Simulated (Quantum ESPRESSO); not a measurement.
# Magnetic state of GdCu from several starts, part 2 of 3

Wanted: the moments of GdCu and the energy of each order that was tried.

Quantum ESPRESSO 7.5; PBE with U = 7.5 eV on Gd f (atomic projectors); plane waves with SSSP 1.3 efficiency PBE potentials, no spin-orbit coupling.

So far, absolute magnetization (μB): step 2 (run 1, typed as ferro +) 7.45.

## (3) Run 2, typed as antiferro q=(0,1/2,1/2) +−

The cell is doubled to 4 atoms to hold this order. The wavevector q is in fractions of the reciprocal vectors of the crystal's primitive cell, as the cells of these inputs are built from it; moments change sign between cells as cos(2π q·R).

File pw.in:

```
&CONTROL
  calculation = 'scf'
  prefix = 'pwscf'
  outdir = './tmp'
  pseudo_dir = './pseudo'
  disk_io = 'nowf'
/
&SYSTEM
  ibrav = 0
  celldm(1) = 8
  nat = 4
  ntyp = 3
  ecutwfc = 55
  ecutrho = 440
  nbnd = 38
  occupations = 'smearing'
  smearing = 'fd'
  degauss = 0.00999582
  nspin = 2
  starting_magnetization(1) = 0.3889
  starting_magnetization(2) = -0.3889
  starting_magnetization(3) = 0
/
&ELECTRONS
  conv_thr = 8d-09
  electron_maxstep = 150
  mixing_beta = 0.3
/
ATOMIC_SPECIES
Gd1   157.2500 Gd.paw.z_18.atompaw.wentzcovitch.v1.2.upf
Gd2   157.2500 Gd.paw.z_18.atompaw.wentzcovitch.v1.2.upf
Cu     63.5460 Cu.paw.z_11.ld1.psl.v1.0.0-low.upf
CELL_PARAMETERS alat
   0.8272276110549    0.0000000000000    0.0000000000000
   0.0000000000000    1.6544552221099    0.0000000000000
   0.0000000000000    0.8272276110549    0.8272276110549
ATOMIC_POSITIONS crystal
Gd1     0.5000000000    0.0000000000    0.5000000000
Gd2     0.5000000000    0.5000000000    0.5000000000
Cu      0.0000000000    0.0000000000    0.0000000000
Cu      0.0000000000    0.5000000000    0.0000000000
K_POINTS automatic
8 4 8 0 0 0
HUBBARD {atomic}
U Gd1-4f 7.5000
U Gd2-4f 7.5000
```

Run with:

```
OMP_NUM_THREADS=1 mpirun -n 4 pw.x -nk 4 -in pw.in > pw.out
```

The program printed:

```text
[banner, memory and clock lines left out]
Program PWSCF v.7.5 starts

     file Gd.paw.z_18.atompaw.wentzcovitch.v1.2.upf: wavefunction(s)  6S 0P 5D 0D 4F 0F renormalized
     file Gd.paw.z_18.atompaw.wentzcovitch.v1.2.upf: wavefunction(s)  6S 0P 5D 0D 4F 0F renormalized
     file Cu.paw.z_11.ld1.psl.v1.0.0-low.upf: wavefunction(s)  4S 3D renormalized
     Message from routine setup:
     using ibrav=0 with symmetry is DISCOURAGED, use correct ibrav instead

     bravais-lattice index     =            0
     lattice parameter (alat)  =       8.0000  a.u.
     unit-cell volume          =     579.6623 (a.u.)^3
     number of atoms/cell      =            4
     number of atomic types    =            3
     number of electrons       =        58.00
     number of Kohn-Sham states=           38
     kinetic-energy cutoff     =      55.0000  Ry
     charge density cutoff     =     440.0000  Ry
     scf convergence threshold =      8.0E-09
     mixing beta               =       0.3000
     number of iterations used =            8  plain     mixing
     Exchange-correlation= SLA  PW   PBX  PBC
                           (   1   4   3   4   0   0   0)
     Hubbard projectors: atomic
     Hubbard parameters of DFT+U (Dudarev formulation) in eV:
     U(Gd1-4f) =  7.5000
     U(Gd2-4f) =  7.5000

     Internal variables: lda_plus_u =T, lda_plus_u_kind = 0

     Internal variables: orbital_resolved =F, hub_pot_fix =F, apply_U = F

     celldm(1)=   8.000000  celldm(2)=   0.000000  celldm(3)=   0.000000
     celldm(4)=   0.000000  celldm(5)=   0.000000  celldm(6)=   0.000000

     crystal axes: (cart. coord. in units of alat)
               a(1) = (   0.827228   0.000000   0.000000 )
               a(2) = (   0.000000   1.654455   0.000000 )
               a(3) = (   0.000000   0.827228   0.827228 )

     reciprocal axes: (cart. coord. in units 2 pi/alat)
               b(1) = (  1.208857  0.000000  0.000000 )
               b(2) = (  0.000000  0.604429 -0.604429 )
               b(3) = (  0.000000  0.000000  1.208857 )

     PseudoPot. # 1 for Gd read from file:
     Gd.paw.z_18.atompaw.wentzcovitch.v1.2.upf
     Pseudo is Projector augmented-wave + core cor, Zval = 18.0

     PseudoPot. # 2 for Gd read from file:
     Gd.paw.z_18.atompaw.wentzcovitch.v1.2.upf
     Pseudo is Projector augmented-wave + core cor, Zval = 18.0

     PseudoPot. # 3 for Cu read from file:
     Cu.paw.z_11.ld1.psl.v1.0.0-low.upf
     Pseudo is Projector augmented-wave + core cor, Zval = 11.0

     atomic species   valence    mass     pseudopotential
     Gd1              18.00   157.25000     Gd( 1.00)
     Gd2              18.00   157.25000     Gd( 1.00)
     Cu               11.00    63.54600     Cu( 1.00)

     Starting magnetic structure
     atomic species   magnetization
     Gd1             0.389
     Gd2            -0.389
     Cu              0.000

     16 Sym. Ops., with inversion, found ( 8 have fractional translation)

   Cartesian axes

     site n.     atom                  positions (alat units)
         1        Gd1    tau(   1) = (   0.4136138   0.4136138   0.4136138  )
         2        Gd2    tau(   2) = (   0.4136138   1.2408414   0.4136138  )
         3        Cu     tau(   3) = (   0.0000000   0.0000000   0.0000000  )
         4        Cu     tau(   4) = (   0.0000000   0.8272276   0.0000000  )

     number of k points=    45  Fermi-Dirac smearing, width (Ry)=  0.0100
                       cart. coord. in units 2pi/alat
        k(    1) = (   0.0000000   0.0000000   0.0000000), wk =   0.0039062
        k(    2) = (   0.0000000   0.0000000   0.1511071), wk =   0.0156250
        k(    3) = (   0.0000000   0.0000000   0.3022143), wk =   0.0156250
        k(    4) = (   0.0000000   0.0000000   0.4533214), wk =   0.0156250
        k(    5) = (   0.0000000   0.0000000  -0.6044286), wk =   0.0039062
        [... 40 further k-points ...]

     Dense  grid:    90353 G-vectors     FFT dimensions: (  45,  90,  64)

     Smooth grid:    31931 G-vectors     FFT dimensions: (  32,  64,  45)

     Generating pointlists ...
     new r_m :   0.2955 (alat units)  2.3641 (a.u.) for type    1
     new r_m :   0.2955 (alat units)  2.3641 (a.u.) for type    2
     new r_m :   0.2955 (alat units)  2.3641 (a.u.) for type    3

     Initial potential from superposition of free atoms

     starting charge      57.9892, renormalised to      58.0000

     STARTING HUBBARD OCCUPATIONS:

     =================== HUBBARD OCCUPATIONS ===================
     ------------------------ ATOM    1 ------------------------
     Tr[ns(  1)] (up, down, total) =   7.00000  0.00000  7.00000
     Atomic magnetic moment for atom   1 =   7.00000
     [... lines left out ...]
     ------------------------ ATOM    2 ------------------------
     Tr[ns(  2)] (up, down, total) =   0.00000  7.00000  7.00000
     Atomic magnetic moment for atom   2 =  -7.00000
     [... lines left out ...]
     Number of occupied Hubbard levels =   14.0000

     Atomic wfc used for Hubbard projectors are NOT orthogonalized

     Starting wfcs are   82 randomized atomic wfcs
     Checking if some PAW data can be deallocated...

     Self-consistent Calculation

     iteration #  1     ecut=    55.00 Ry     beta= 0.30
     Davidson diagonalization with overlap
     ethr =  1.00E-02,  avg # of iterations =  2.0

     =================== HUBBARD OCCUPATIONS ===================
     ------------------------ ATOM    1 ------------------------
     Tr[ns(  1)] (up, down, total) =   7.00140  0.02031  7.02171
     Atomic magnetic moment for atom   1 =   6.98109
     [... lines left out ...]
     ------------------------ ATOM    2 ------------------------
     Tr[ns(  2)] (up, down, total) =   0.01939  7.00113  7.02051
     Atomic magnetic moment for atom   2 =  -6.98174
     [... lines left out ...]
     Number of occupied Hubbard levels =   14.0422

     total energy              =   -1793.94934022 Ry
     estimated scf accuracy    <       0.58451334 Ry

     total magnetization       =     0.02 Bohr mag/cell
     absolute magnetization    =    15.44 Bohr mag/cell

     iteration #  2     ecut=    55.00 Ry     beta= 0.30
     Davidson diagonalization with overlap
     ethr =  1.01E-03,  avg # of iterations =  2.0

     total energy              =   -1794.10943409 Ry
     estimated scf accuracy    <       0.28376521 Ry

     total magnetization       =    -0.01 Bohr mag/cell
     absolute magnetization    =    15.32 Bohr mag/cell

     [... further iterations left out ...]

     iteration # 13     ecut=    55.00 Ry     beta= 0.30
     Davidson diagonalization with overlap
     ethr =  4.49E-11,  avg # of iterations =  6.2

     total energy              =   -1794.23838973 Ry
     estimated scf accuracy    <       0.00000003 Ry

     total magnetization       =     0.00 Bohr mag/cell
     absolute magnetization    =    14.93 Bohr mag/cell

     iteration # 14     ecut=    55.00 Ry     beta= 0.30
     Davidson diagonalization with overlap
     ethr =  4.49E-11,  avg # of iterations =  4.7

     Magnetic moment per site  (integrated on atomic sphere of radius R)
     atom   1 (R=0.296)  charge= 15.6159  magn=  7.1814
     atom   2 (R=0.296)  charge= 15.6159  magn= -7.1814
     atom   3 (R=0.296)  charge= 10.5896  magn=  0.0000
     atom   4 (R=0.296)  charge= 10.5896  magn= -0.0000

     End of self-consistent calculation

     =================== HUBBARD OCCUPATIONS ===================
     ------------------------ ATOM    1 ------------------------
     Tr[ns(  1)] (up, down, total) =   7.00307  0.01627  7.01935
     Atomic magnetic moment for atom   1 =   6.98680
     [... lines left out ...]
     ------------------------ ATOM    2 ------------------------
     Tr[ns(  2)] (up, down, total) =   0.01627  7.00307  7.01935
     Atomic magnetic moment for atom   2 =  -6.98680
     [... lines left out ...]
     Number of occupied Hubbard levels =   14.0387

     [... lines left out ...]
     the Fermi energy is    13.0942 ev

!    total energy              =   -1794.23838977 Ry
     total all-electron energy =     -7987.997922 Ry
     estimated scf accuracy    <          6.8E-09 Ry
     smearing contrib. (-TS)   =      -0.01228151 Ry
     internal energy E=F+TS    =   -1794.22610825 Ry

     The total energy is F=E-TS. E is the sum of the following terms:
     one-electron contribution =    -253.93722417 Ry
     hartree contribution      =     184.55448022 Ry
     xc contribution           =    -136.38395295 Ry
     ewald contribution        =    -477.54813832 Ry
     Hubbard energy            =       0.00725009 Ry
     one-center paw contrib.   =   -1110.91852313 Ry

     total magnetization       =    -0.00 Bohr mag/cell
     absolute magnetization    =    14.93 Bohr mag/cell

     convergence has been achieved in  14 iterations
```

Run time: 2 min. Hardware: 4 MPI ranks of Intel Xeon Platinum 8488C (Sapphire Rapids), shared host; peak memory 1.6 GiB.

Spin moment in the atom's sphere by atom:

| atom | spin moment in the atom's sphere (μB) |
| --- | --- |
| Gd1 | 7.18 |
| Gd2 | -7.18 |
| Cu3 | 0.00 |
| Cu4 | 0.00 |

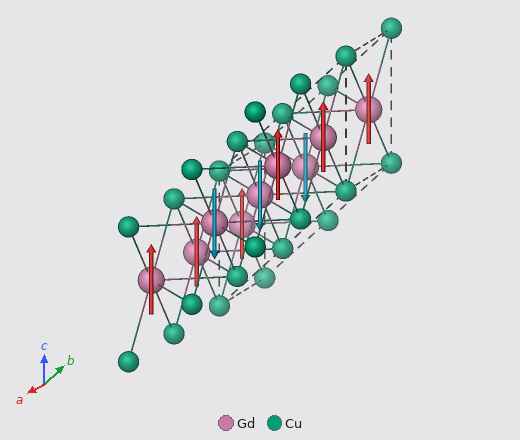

Spin moment in the atom's sphere as arrows, the longest 7.18 μB. Up and down stand for the sign. Arrows give size and sign along the axis of quantisation, drawn up and down the page. The two directions have two colours. 3×1×1 cells are drawn. Some periodic images of atoms are drawn too.

This step gave:

* smearing term TS: 0.1671 eV
* magnetization: 0 μB
* absolute magnetization: 14.93 μB
* final state: antiferromagnetic

## (4) Run 3 (antiferro q=(1/2,1/2,1/2) +−)

This order needs a doubled cell of 4 atoms.

pw.in: that of step 3 with these lines changed.

```diff
@@ -33,12 +33,12 @@
 CELL_PARAMETERS alat
-   0.8272276110549    0.0000000000000    0.0000000000000
-   0.0000000000000    1.6544552221099    0.0000000000000
-   0.0000000000000    0.8272276110549    0.8272276110549
+   1.6544552221099    0.0000000000000    0.0000000000000
+   0.8272276110549    0.8272276110549    0.0000000000000
+   0.8272276110549    0.0000000000000    0.8272276110549
 ATOMIC_POSITIONS crystal
-Gd1     0.5000000000    0.0000000000    0.5000000000
-Gd2     0.5000000000    0.5000000000    0.5000000000
+Gd1     0.7500000000    0.5000000000    0.5000000000
+Gd2     0.2500000000    0.5000000000    0.5000000000
 Cu      0.0000000000    0.0000000000    0.0000000000
-Cu      0.0000000000    0.5000000000    0.0000000000
+Cu      0.5000000000    0.0000000000    0.0000000000
 K_POINTS automatic
-8 4 8 0 0 0
+4 8 8 0 0 0
 HUBBARD {atomic}
```

The program printed:

```text
     [... lines left out ...]
Program PWSCF v.7.5 starts
     [... lines left out ...]
     number of atoms/cell      =            4
     [... lines left out ...]
     number of electrons       =        58.00
     number of Kohn-Sham states=           38
     kinetic-energy cutoff     =      55.0000  Ry
     charge density cutoff     =     440.0000  Ry
     scf convergence threshold =      8.0E-09
     [... lines left out ...]
     48 Sym. Ops., with inversion, found (24 have fractional translation)
     [... lines left out ...]
     number of k points=    19  Fermi-Dirac smearing, width (Ry)=  0.0100
     [... lines left out ...]
     iteration # 14     ecut=    55.00 Ry     beta= 0.30
     [... lines left out ...]
     Magnetic moment per site  (integrated on atomic sphere of radius R)
     atom   1 (R=0.296)  charge= 15.6116  magn=  7.1086
     atom   2 (R=0.296)  charge= 15.6116  magn= -7.1086
     atom   3 (R=0.296)  charge= 10.5911  magn= -0.0000
     atom   4 (R=0.296)  charge= 10.5911  magn= -0.0000
     [... lines left out ...]
     Tr[ns(  1)] (up, down, total) =   7.00309  0.01654  7.01963
     [... lines left out ...]
     Tr[ns(  2)] (up, down, total) =   0.01654  7.00309  7.01963
     [... lines left out ...]
     the Fermi energy is    13.1112 ev
!    total energy              =   -1794.23429380 Ry
     [... lines left out ...]
     estimated scf accuracy    <          3.3E-10 Ry
     smearing contrib. (-TS)   =      -0.01267630 Ry
     [... lines left out ...]
     total magnetization       =    -0.00 Bohr mag/cell
     absolute magnetization    =    14.50 Bohr mag/cell
     convergence has been achieved in  14 iterations
```

It took 90 s on 4 MPI ranks; peak memory 1.5 GiB; 6 min of CPU time.

Spin moment in the atom's sphere by atom:

| atom | spin moment in the atom's sphere (μB) |
| --- | --- |
| Gd1 | 7.11 |
| Gd2 | -7.11 |
| Cu3 | 0.00 |
| Cu4 | 0.00 |

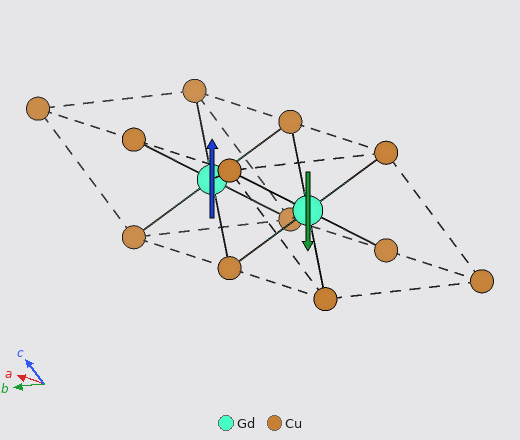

Spin moment in the atom's sphere as arrows, the longest 7.11 μB. Up and down stand for the sign. Arrows give size and sign along the axis of quantisation, drawn up and down the page. The two directions have two colours. Bonds to atoms that aren't drawn are left out. Some periodic images of atoms are drawn too.

Numbers from this step:

| Property | Result |
| --- | --- |
| smearing term TS | 0.1725 eV |
| magnetization | 0 μB |
| absolute magnetization | 14.50 μB |
| final state | antiferromagnetic |

## (5) Run 4, typed as antiferro q=(0,0,1/2) +−

This order needs a doubled cell of 4 atoms.

pw.in: that of step 4 with these lines changed.

```diff
@@ -33,12 +33,12 @@
 CELL_PARAMETERS alat
-   1.6544552221099    0.0000000000000    0.0000000000000
-   0.8272276110549    0.8272276110549    0.0000000000000
-   0.8272276110549    0.0000000000000    0.8272276110549
+   0.8272276110549    0.0000000000000    0.0000000000000
+   0.0000000000000    0.8272276110549    0.0000000000000
+   0.0000000000000    0.0000000000000    1.6544552221099
 ATOMIC_POSITIONS crystal
-Gd1     0.7500000000    0.5000000000    0.5000000000
-Gd2     0.2500000000    0.5000000000    0.5000000000
+Gd1     0.5000000000    0.5000000000    0.2500000000
+Gd2     0.5000000000    0.5000000000    0.7500000000
 Cu      0.0000000000    0.0000000000    0.0000000000
-Cu      0.5000000000    0.0000000000    0.0000000000
+Cu      0.0000000000    0.0000000000    0.5000000000
 K_POINTS automatic
-4 8 8 0 0 0
+8 8 4 0 0 0
 HUBBARD {atomic}
```

The program printed:

```text
     [... lines left out ...]
Program PWSCF v.7.5 starts
     [... lines left out ...]
     number of atoms/cell      =            4
     [... lines left out ...]
     number of electrons       =        58.00
     number of Kohn-Sham states=           38
     kinetic-energy cutoff     =      55.0000  Ry
     charge density cutoff     =     440.0000  Ry
     scf convergence threshold =      8.0E-09
     [... lines left out ...]
     16 Sym. Ops., with inversion, found ( 8 have fractional translation)
     [... lines left out ...]
     number of k points=    45  Fermi-Dirac smearing, width (Ry)=  0.0100
     [... lines left out ...]
     iteration # 15     ecut=    55.00 Ry     beta= 0.30
     [... lines left out ...]
     Magnetic moment per site  (integrated on atomic sphere of radius R)
     atom   1 (R=0.296)  charge= 15.6172  magn=  7.1590
     atom   2 (R=0.296)  charge= 15.6172  magn= -7.1590
     atom   3 (R=0.296)  charge= 10.5875  magn= -0.0000
     atom   4 (R=0.296)  charge= 10.5875  magn= -0.0000
     [... lines left out ...]
     Tr[ns(  1)] (up, down, total) =   7.00311  0.01558  7.01869
     [... lines left out ...]
     Tr[ns(  2)] (up, down, total) =   0.01558  7.00311  7.01869
     [... lines left out ...]
     the Fermi energy is    13.0684 ev
!    total energy              =   -1794.23675265 Ry
     [... lines left out ...]
     estimated scf accuracy    <          9.5E-10 Ry
     smearing contrib. (-TS)   =      -0.01320639 Ry
     [... lines left out ...]
     total magnetization       =     0.00 Bohr mag/cell
     absolute magnetization    =    14.79 Bohr mag/cell
     convergence has been achieved in  15 iterations
```

Run time: 1.9 min. Hardware: 4 MPI ranks; peak memory 1.6 GiB; 7.4 min of CPU time.

This step gave:

* smearing term TS: 0.1797 eV
* magnetization: 0 μB
* absolute magnetization: 14.79 μB
* final state: antiferromagnetic
* largest moment: 7.159 μB

## (6) Start 5: no spin polarisation

File pw.in:

```
&CONTROL
  calculation = 'scf'
  prefix = 'pwscf'
  outdir = './tmp'
  pseudo_dir = './pseudo'
  disk_io = 'nowf'
/
&SYSTEM
  ibrav = 0
  celldm(1) = 8
  nat = 2
  ntyp = 2
  ecutwfc = 55
  ecutrho = 440
  nbnd = 21
  occupations = 'smearing'
  smearing = 'fd'
  degauss = 0.00999582
/
&ELECTRONS
  conv_thr = 4d-09
  electron_maxstep = 150
  mixing_beta = 0.3
/
ATOMIC_SPECIES
Gd    157.2500 Gd.paw.z_18.atompaw.wentzcovitch.v1.2.upf
Cu     63.5460 Cu.paw.z_11.ld1.psl.v1.0.0-low.upf
CELL_PARAMETERS alat
   0.8272276110549    0.0000000000000    0.0000000000000
   0.0000000000000    0.8272276110549    0.0000000000000
   0.0000000000000    0.0000000000000    0.8272276110549
ATOMIC_POSITIONS crystal
Gd      0.5000000000    0.5000000000    0.5000000000
Cu      0.0000000000    0.0000000000    0.0000000000
K_POINTS automatic
8 8 8 0 0 0
HUBBARD {atomic}
U Gd-4f 7.5000
```

The program printed:

```text
     [... lines left out ...]
Program PWSCF v.7.5 starts
     [... lines left out ...]
     number of atoms/cell      =            2
     [... lines left out ...]
     number of electrons       =        29.00
     number of Kohn-Sham states=           21
     kinetic-energy cutoff     =      55.0000  Ry
     charge density cutoff     =     440.0000  Ry
     scf convergence threshold =      4.0E-09
     [... lines left out ...]
     48 Sym. Ops., with inversion, found
     [... lines left out ...]
     number of k points=    35  Fermi-Dirac smearing, width (Ry)=  0.0100
     [... lines left out ...]
     iteration # 60     ecut=    55.00 Ry     beta= 0.30
     [... lines left out ...]
     Tr[ns(  1)] =   7.88009
     [... lines left out ...]
     the Fermi energy is    12.6146 ev
!    total energy              =    -896.47849186 Ry
     [... lines left out ...]
     estimated scf accuracy    <          2.6E-09 Ry
     smearing contrib. (-TS)   =      -0.00698280 Ry
     [... lines left out ...]
     convergence has been achieved in  60 iterations
```

The job ended after 54 s (4 MPI ranks; peak memory 0.85 GiB; 3.6 min of CPU time).

This step gave:

```
smearing term TS : 0.09501 eV
final state      : non-magnetic (no spin polarisation)
```

## (7) An input with a fault

One input was spoiled on purpose, to see how the program answers.

File pw.in:

```
&CONTROL
  calculation = 'scf'
  prefix = 'pwscf'
  outdir = './tmp'
  pseudo_dir = './pseudo'
  disk_io = 'nowf'
/
&SYSTEM
  ibrav = 0
  nat = 2
  ntyp = 2
  ecutwfc = 55
  ecutrho = 440
  nbnd = 25
  occupations = 'smearing'
  smearing = 'fd'
  degauss = 0.00999582
  nspin = 2
  noncolin = .true.
  starting_magnetization(1) = 0.3889
  starting_magnetization(2) = 0
/
&ELECTRONS
  conv_thr = 4d-09
  electron_maxstep = 50
  mixing_beta = 0.3
/
ATOMIC_SPECIES
Gd    157.2500 Gd.paw.z_18.atompaw.wentzcovitch.v1.2.upf
Cu     63.5460 Cu.paw.z_11.ld1.psl.v1.0.0-low.upf
CELL_PARAMETERS angstrom
   3.5020000000    0.0000000000    0.0000000000
   0.0000000000    3.5020000000    0.0000000000
   0.0000000000    0.0000000000    3.5020000000
ATOMIC_POSITIONS crystal
Gd      0.5000000000    0.5000000000    0.5000000000
Cu      0.0000000000    0.0000000000    0.0000000000
K_POINTS automatic
8 8 8 0 0 0
HUBBARD {atomic}
U Gd-4f 7.5000
```

The program printed:

```text
     [... lines left out ...]
Program PWSCF v.7.5 starts
     Error in routine iosys (1):
     noncolin .and. nspin==2 are conflicting flags
 %%%%%%%%%%%%%%%%%%%%%%%%%%%%%%%%%%%%%%%%%%%%%%%%%%%%%%%%%%%%%%%%%%%%%%%%%%%%%%
     stopping ...
```

Run time: 0.67 s. Hardware: 4 MPI ranks; peak memory 0.06 GiB.

The input was rejected at the start.

The program's message: “iosys (1): noncolin .and. nspin==2 are conflicting flags”

The fault put into the input: nspin and noncolin together.

[end of part 2 of 3]

[Logs and program files are shortened in this print: banners, set-up blocks, solver, clock and traceback lines can be left out without a mark of their own.]

[Logs are printed without paths, hosts, clocks, repeated set-up lines and the standing remarks that a program may print on its own settings, such as how far it seeks lower states.]

[Hosts, paths, dates, database ids (printed as entryN), source tags and the programs' standing remarks are cut or masked in the printed files.]

[Where a cell is said to come from a database of computed structures, the database is the Materials Project.]
